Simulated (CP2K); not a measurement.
# C3H4 (propyne) at HF/3-21G

Aim: the vertical singlet–triplet gap of C3H4 (propyne) at HF/3-21G, from 2 runs. 

The calculation is run with CP2K 2026.2.

8 further runs of the same task are left out: 4 that didn't finish, 4 set aside as unsound or not needed.

**The experiment to reproduce.**

NIST CCCBDB quotes, for the gas: dipole moment 0.78 D.

The runs below are set against these values where they give the same quantity.

## 1. The structure to begin with

The species is C3H4 (7 atoms), meant as a singlet with charge 0. SMILES: `C#CC`. The shape is that of a PBE0-D4/def2-TZVP optimisation.

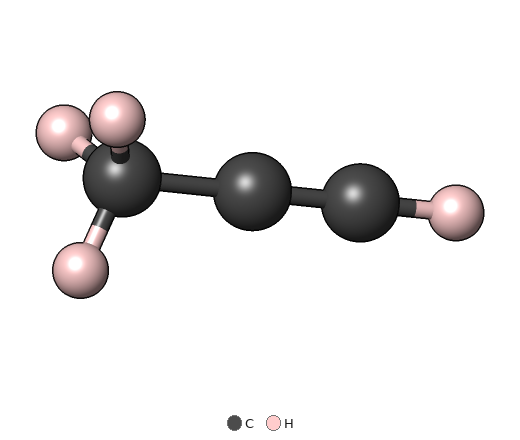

The structure, seen from a chosen angle (carbon dark grey, hydrogen pink).

## 2. A single-point energy at HF/3-21G

File molecule.xyz:

```xyz
7

C     -1.347190    -0.669570    -0.791960
C     -0.396330    -0.196990    -0.233110
C      0.752130     0.373790     0.442180
H     -2.190260    -1.088470    -1.287720
H      1.261230     1.096880    -0.199350
H      0.449670     0.887820     1.357540
H      1.470770    -0.403460     0.712420
```

File molecule.inp:

```
&GLOBAL
  PROJECT_NAME molecule
  RUN_TYPE ENERGY
  PRINT_LEVEL MEDIUM
&END GLOBAL

&FORCE_EVAL
  METHOD QUICKSTEP
  &DFT
    BASIS_SET_FILE_NAME ./3_21g.basis
    POTENTIAL_FILE_NAME POTENTIAL
    # Quickstep
    &QS
      METHOD GAPW
      EPS_DEFAULT 1.0E-10
    &END QS
    &MGRID
      CUTOFF 280
      REL_CUTOFF 50
      NGRIDS 4
    &END MGRID
    &POISSON
      PERIODIC NONE
      POISSON_SOLVER MULTIPOLE
    &END POISSON
    &SCF
      SCF_GUESS ATOMIC
      EPS_SCF 1.0E-07
      MAX_SCF 100
      ADDED_MOS 3
      &DIAGONALIZATION
        ALGORITHM STANDARD
      &END DIAGONALIZATION
      &MIXING
        METHOD DIRECT_P_MIXING
        ALPHA 0.4
      &END MIXING
    &END SCF
    # exchange and correlation
    &XC
      &XC_FUNCTIONAL NONE
      &END XC_FUNCTIONAL
      &HF
        FRACTION 1
        &SCREENING
          EPS_SCHWARZ 1.0E-10
        &END SCREENING
        &MEMORY
          MAX_MEMORY 1050
        &END MEMORY
      &END HF
    &END XC
    # extra output
    &PRINT
      &MOMENTS
        PERIODIC F
        REFERENCE COM
        MAX_MOMENT 1
      &END MOMENTS
      &MO ON
        ENERGIES T
        OCCUPATION_NUMBERS T
        NDIGITS 6
        &EACH
          QS_SCF 0
        &END EACH
        ADD_LAST NUMERIC
      &END MO
      &LOWDIN ON
      &END LOWDIN
      &HIRSHFELD OFF
      &END HIRSHFELD
    &END PRINT
  &END DFT
  # structure
  &SUBSYS
    # box in angstrom
    &CELL
      ABC 10.7 9.2 9.6
      PERIODIC NONE
    &END CELL
    &TOPOLOGY
      COORD_FILE_NAME molecule.xyz
      COORD_FILE_FORMAT XYZ
      &CENTER_COORDINATES
      &END CENTER_COORDINATES
    &END TOPOLOGY
    &KIND C
      BASIS_SET 3-21G
      POTENTIAL ALL
      LEBEDEV_GRID 194
      RADIAL_GRID 100
    &END KIND
    &KIND H
      BASIS_SET 3-21G
      POTENTIAL ALL
      LEBEDEV_GRID 194
      RADIAL_GRID 100
    &END KIND
  &END SUBSYS
&END FORCE_EVAL
```

Launch:

```console
$ OMP_NUM_THREADS=1 cp2k.psmp -i molecule.inp > molecule.out 2>&1
```

Standard output:

```text
CP2K| version string:                                       CP2K version 2026.2
[...]
 GLOBAL| Method name                                                        CP2K
[...]
 GLOBAL| Run type                                                         ENERGY
[...]
 DFT| Spin restricted Kohn-Sham (RKS) calculation                            RKS
 DFT| Multiplicity                                                             1
[...]
 DFT| Charge                                                                   0
[...]
 QS| Method:                                                                GAPW
[...]
 QS| Density cutoff [a.u.]:                                                140.0
[...]
 QS| Relative density cutoff [a.u.]:                                        25.0
[...]
                             - Atoms:                                          7
[...]
                             - Spherical basis functions:                     35
[...]
 Number of electrons:                                                         22
[...]
     1 P_Mix/Diag. 0.40E+00    0.3     0.83036835      -116.1657134405 -1.16E+02
[...]
    16 DIIS/Diag.  0.51E-07    0.2     0.00000003      -115.2261375094 -1.42E-14
  *** SCF run converged in    16 steps ***
[...]
  Overlap energy of the core charge distribution:               0.00007279283061
  Self energy of the core charge distribution:                -92.98013569263121
  Core Hamiltonian energy:                                    -19.70742062988531
  Hartree energy:                                              38.66915279789840
  Exchange-correlation energy:                                  0.00000000000000
  Hartree-Fock Exchange energy:                               -16.82131124994313
[...]
                     Mulliken Population Analysis
 #  Atom  Element  Kind  Atomic population                           Net charge
       1     C        1          6.410876                             -0.410876
       2     C        1          6.058250                             -0.058250
       3     C        1          6.600079                             -0.600079
       4     H        2          0.665911                              0.334089
       5     H        2          0.755030                              0.244970
       6     H        2          0.754674                              0.245326
       7     H        2          0.755178                              0.244822
 # Total charge                             22.000000                  0.000000
[...]
  Dipole moment [Debye]
    X=  0.5509030E+00 Y=  0.2748742E+00 Z=  0.3251176E+00  Total=      0.6962409
 ENERGY| Total FORCE_EVAL ( QS ) energy [hartree]           -115.226137509439056
[...]
```

Wall time 4.8 s (1 thread of Arm Neoverse V1, shared host); peak memory 0.49 GiB.

## 3. The triplet at the same level

File run.inp:

```
&GLOBAL
  PROJECT_NAME run
  RUN_TYPE ENERGY
  PRINT_LEVEL MEDIUM
&END GLOBAL
&FORCE_EVAL
  METHOD QUICKSTEP
  &DFT
    BASIS_SET_FILE_NAME ./3_21g.basis
    POTENTIAL_FILE_NAME POTENTIAL
    MULTIPLICITY 3
    LSD T
    ! Quickstep
    &QS
      METHOD GAPW
      EPS_DEFAULT 1.0E-10
    &END QS
    ! plane-wave cutoff in Ry
    &MGRID
      CUTOFF 280
      REL_CUTOFF 50
      NGRIDS 4
    &END MGRID
    ! cluster boundary conditions
    &POISSON
      PERIODIC NONE
      POISSON_SOLVER MULTIPOLE
    &END POISSON
    ! SCF settings
    &SCF
      SCF_GUESS ATOMIC
      EPS_SCF 1.0E-06
      MAX_SCF 50
      &OT
        MINIMIZER DIIS
        PRECONDITIONER FULL_SINGLE_INVERSE
      &END OT
      &OUTER_SCF
        EPS_SCF 1.0E-06
        MAX_SCF 8
      &END OUTER_SCF
    &END SCF
    &XC
      &XC_FUNCTIONAL NONE
      &END XC_FUNCTIONAL
      ! exact exchange
      &HF
        FRACTION 1
        &SCREENING
          EPS_SCHWARZ 1.0E-10
        &END SCREENING
        &MEMORY
          MAX_MEMORY 1050
        &END MEMORY
      &END HF
    &END XC
    ! extra output
    &PRINT
      &MOMENTS
        PERIODIC F
        REFERENCE COM
        MAX_MOMENT 1
      &END MOMENTS
      &MO_CUBES
        NLUMO 3
        NHOMO -1
        WRITE_CUBE F
      &END MO_CUBES
      &LOWDIN ON
      &END LOWDIN
      &HIRSHFELD OFF
      &END HIRSHFELD
    &END PRINT
  &END DFT
  ! atoms, cell and kinds
  &SUBSYS
    &CELL
      ABC 10.7 9.2 9.6
      PERIODIC NONE
    &END CELL
    &COORD
      SCALED T
      C    0.40771542   0.42676359   0.41386771
      C    0.49658084   0.47813098   0.47208125
      C    0.60391355   0.54017228   0.54242396
      H    0.32892383   0.38123098   0.36222604
      H    0.65149299   0.61876902   0.47559792
      H    0.57564626   0.59604511   0.63777396
      H    0.67107617   0.45568859   0.57057396
    &END COORD
    &KIND C
      BASIS_SET 3-21G
      POTENTIAL ALL
      LEBEDEV_GRID 194
      RADIAL_GRID 100
    &END KIND
    &KIND H
      BASIS_SET 3-21G
      POTENTIAL ALL
      LEBEDEV_GRID 194
      RADIAL_GRID 100
    &END KIND
  &END SUBSYS
&END FORCE_EVAL
```

Launch:

```console
$ OMP_NUM_THREADS=1 cp2k.psmp -i run.inp > run.out 2>&1
```

Standard output:

```text
CP2K| version string:                                       CP2K version 2026.2
[...]
 GLOBAL| Method name                                                        CP2K
[...]
 GLOBAL| Run type                                                         ENERGY
[...]
 DFT| Spin unrestricted (spin-polarized) Kohn-Sham calculation               UKS
 DFT| Multiplicity                                                             3
[...]
 DFT| Charge                                                                   0
[...]
 QS| Method:                                                                GAPW
[...]
 QS| Density cutoff [a.u.]:                                                140.0
[...]
 QS| Relative density cutoff [a.u.]:                                        25.0
[...]
                             - Atoms:                                          7
[...]
                             - Spherical basis functions:                     35
[...]
 Number of electrons:                                                         12
[...]
     1 OT DIIS     0.80E-01    0.4     0.36276301      -111.8070707365 -1.12E+02
[...]
    15 OT DIIS     0.80E-01    0.4     0.00000086      -115.0303460666 -5.36E-10
  *** SCF run converged in    15 steps ***
[...]
  Overlap energy of the core charge distribution:               0.00007279285154
  Self energy of the core charge distribution:                -92.98013569263121
  Core Hamiltonian energy:                                    -19.30642603764720
  Hartree energy:                                              38.51961994736092
  Exchange-correlation energy:                                  0.00000000000000
  Hartree-Fock Exchange energy:                               -16.92134834776638
[...]
                     Mulliken Population Analysis
 #  Atom  Element  Kind  Atomic population (alpha,beta) Net charge  Spin moment
       1     C        1         3.777137     2.625866    -0.403003     1.151271
       2     C        1         3.533137     2.513713    -0.046851     1.019424
       3     C        1         3.164767     3.408182    -0.572948    -0.243415
       4     H        2         0.277843     0.387585     0.334572    -0.109742
       5     H        2         0.399701     0.365670     0.234629     0.034031
       6     H        2         0.399760     0.365288     0.234953     0.034472
       7     H        2         0.447655     0.333697     0.218648     0.113958
 # Total charge and spin       12.000000    10.000000    -0.000000     2.000000
[...]
  Dipole moment [Debye]
    X=  0.3060316E+00 Y=  0.2342117E+00 Z=  0.1920457E+00  Total=      0.4305718
[...]
 HOMO - LUMO gap [eV] :   11.594915
 ENERGY| Total FORCE_EVAL ( QS ) energy [hartree]           -115.030346066551289
[...]
```

It took 47 s on 1 thread of Arm Neoverse V1, shared host; peak memory 0.51 GiB.

## 4. Outcome

At HF/3-21G:

| quantity | value |
| --- | --- |
| singlet: total energy | -115.22614 Eh |
| singlet: dipole moment | 0.70 D |
| singlet: HOMO energy | -10.43 eV |
| singlet: LUMO energy | 6.18 eV |
| singlet: HOMO–LUMO gap | 16.61 eV |
| triplet: total energy | -115.03035 Eh |
| triplet: dipole moment | 0.43 D |
| triplet: HOMO energy (highest over α and β) | -4.96 eV |
| triplet: LUMO energy (lowest over α and β) | 1.43 eV |
| triplet: ⟨S²⟩ | 2.019 |
| vertical energy of the triplet above the singlet | 5.328 eV |

What this shows: At this shape the triplet lies 5.33 eV (514 kJ/mol) above the singlet. At HF/3-21G: The measured dipole moment is 0.78 D (NIST CCCBDB); the computed value is 0.08 D (11 %) too low.
